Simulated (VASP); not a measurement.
# Neighbours in LuFe₂Si₂, shell by shell

LuFe₂Si₂ (space group I4/mmm, No. 139); a = 3.853 Å and c = 9.251 Å. The picture shows the structure after relaxing cell and atoms with LDA in VASP.

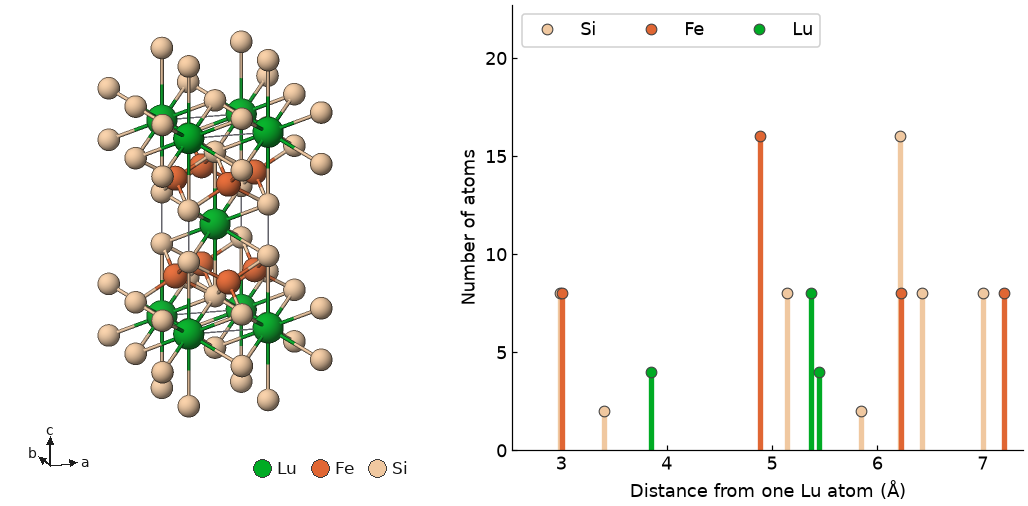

Counting outward from one Lu, the atoms come in shells: 8 Si at 2.98 Å, 8 Fe at 3.01 Å, 2 Si at 3.41 Å and 4 Lu at 3.85 Å. These are the distances at which a pair distribution function of the crystal peaks. The nearest other Lu atoms lie 3.85 Å away, 1.29 times as far as the first shell.

| distance (Å) | element | atoms |
| --- | --- | --- |
| 2.985 | Si | 8 |
| 3.010 | Fe | 8 |
| 3.407 | Si | 2 |
| 3.853 | Lu | 4 |
| 4.890 | Fe | 16 |
| 5.144 | Si | 8 |
| 5.369 | Lu | 8 |
| 5.450 | Lu | 4 |
| 5.844 | Si | 2 |
| 6.214 | Si | 16 |
| 6.226 | Fe | 8 |
| 6.427 | Si | 8 |
| 7.000 | Si | 8 |
| 7.201 | Fe | 8 |

The run says nothing on whether this crystal structure is the stable one.

Measured cost: 7.8 min on 8 MPI ranks of Intel Xeon 6975P-C (Granite Rapids), shared host (VASP, cell relaxation, LDA, spin-polarised, LuFe2Si2, 10 atoms, k-mesh 6×6×6, cutoff 520 eV).
